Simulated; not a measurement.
# BaRh₂As₂: Eliashberg function

BaRh₂As₂ in the tetragonal space group I4/mmm; a = 4.015 Å and c = 12.801 Å. Computed with PBEsol: phonons by linear response on 4 × 4 × 4 wavevectors and couplings interpolated to a 20 × 20 × 20 mesh, at the computed lattice constants.

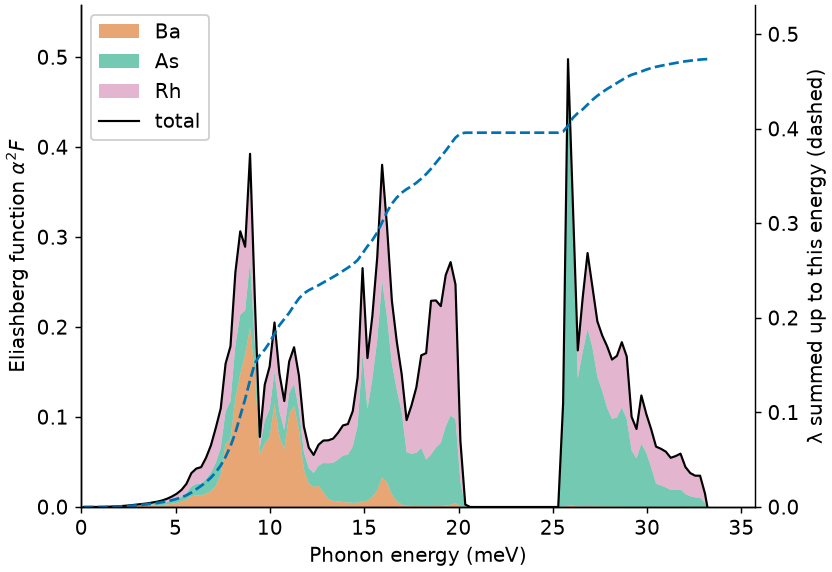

α²F counts the phonons at each energy, weighted by how strongly they scatter electrons at the Fermi level; λ is twice the integral of α²F(ω)/ω. The dashed line ends at λ = 0.47. Phonons under 12.8 meV supply half of it. As accounts for 39 % of λ. The logarithmic mean of the phonon energies, weighted by the coupling, is 12.9 meV. With μ* = 0.1 for the Coulomb repulsion the Allen–Dynes formula turns these numbers into a superconducting transition near 1 K, an estimate that depends strongly on λ and μ*. Halving the mesh of the coupling within this run changes λ by 6 %, so it is settled no better than that.

Measured cost: 5.4 min on 1 × NVIDIA GB200 with 16 threads of Arm Neoverse V2, shared host (DFPT phonons and electron-phonon coupling, PBEsol, BaAs2Rh2, 5 atoms, k-mesh 12×12×12, cutoff 420 eV, q-mesh 4×4×4, dense mesh 20×20×20).
